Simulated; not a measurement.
# Relaxation around P on the F site in CaF₂

P on the F site in CaF₂, a crystal with space group Fm3̄m: charge state +1, in a supercell of 81 atoms whose total spin moment was set to 3 μB. The atoms were relaxed with PBEsol.

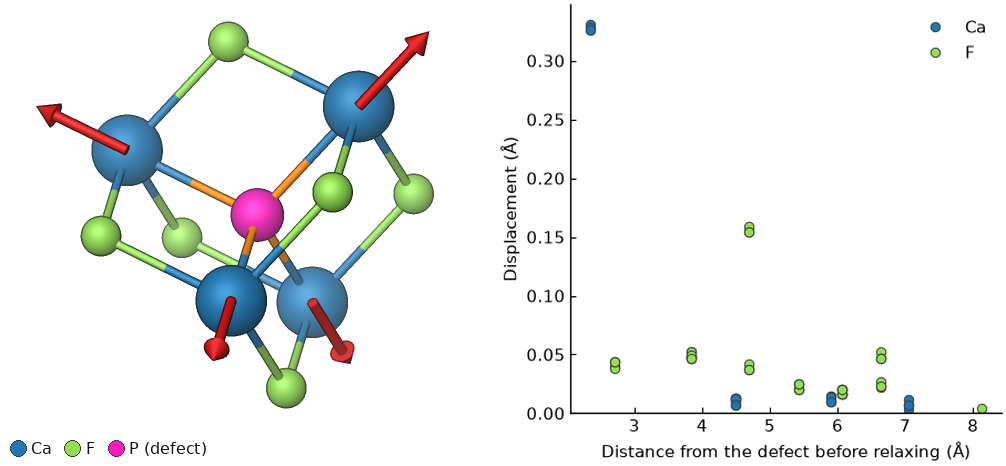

Left: the surroundings of the defect before relaxing, with arrows 5 times as long as the displacements. Right: how far each other atom moves.

The nearest neighbours of the P atom are four Ca. Their distance from it grows from 2.35 to 2.68 Å on average. Six F from farther out come as near as that, 2.67 Å away. The largest displacement of another atom is 0.33 Å; beyond 5.7 Å, half the shortest distance between a defect and its periodic image, no atom moves by more than 0.06 Å.

Measured cost: 3.6 min on 4 threads of Arm Neoverse V2, shared host (relaxation of atoms, PBEsol, spin-polarised, Ca27PF53, 81 atoms, charge +1, k-mesh 1×1×1, cutoff 420 eV).
